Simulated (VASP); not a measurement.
# Electronic density of states of Ag

Silver (Ag) (space group Fm3̄m, No. 225); a = 4.002 Å. An LDA calculation by VASP (14 × 14 × 14 k-points). The cell was relaxed with LDA. Zero is the Fermi level.

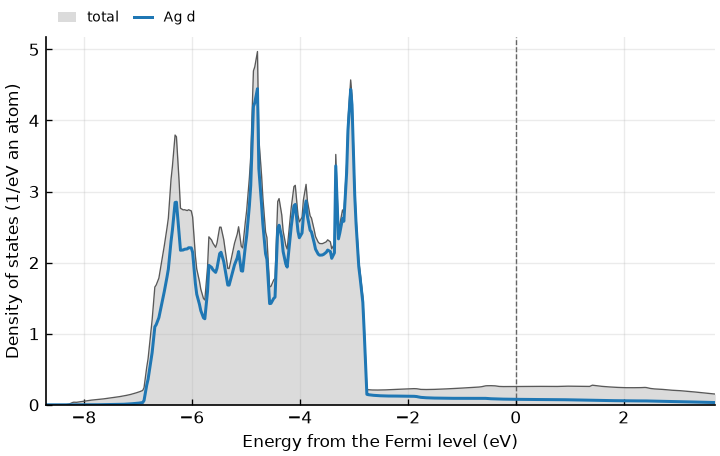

The density of states at the Fermi level is 0.26 per eV and atom. The filled states reach without a break from zero down to about −8.2 eV and hold 11 electrons an atom; taken together they are mostly Ag d (about 85 %). Of the uppermost eV alone Ag d makes up only about 35 %. Measured d states of silver lie about 1 eV deeper. The curves by orbital and the shares of the total count only what lies inside spheres round the atoms; the rest lies between them. The run leaves out spin–orbit coupling, which splits some of these states by up to a few tenths of an eV.

Measured cost: 3.6 s on 2 MPI ranks of Intel Xeon 6975P-C (Granite Rapids), shared host (VASP, SCF and DOS, LDA, Ag, 1 atom, k-mesh 14×14×14, cutoff 400 eV).
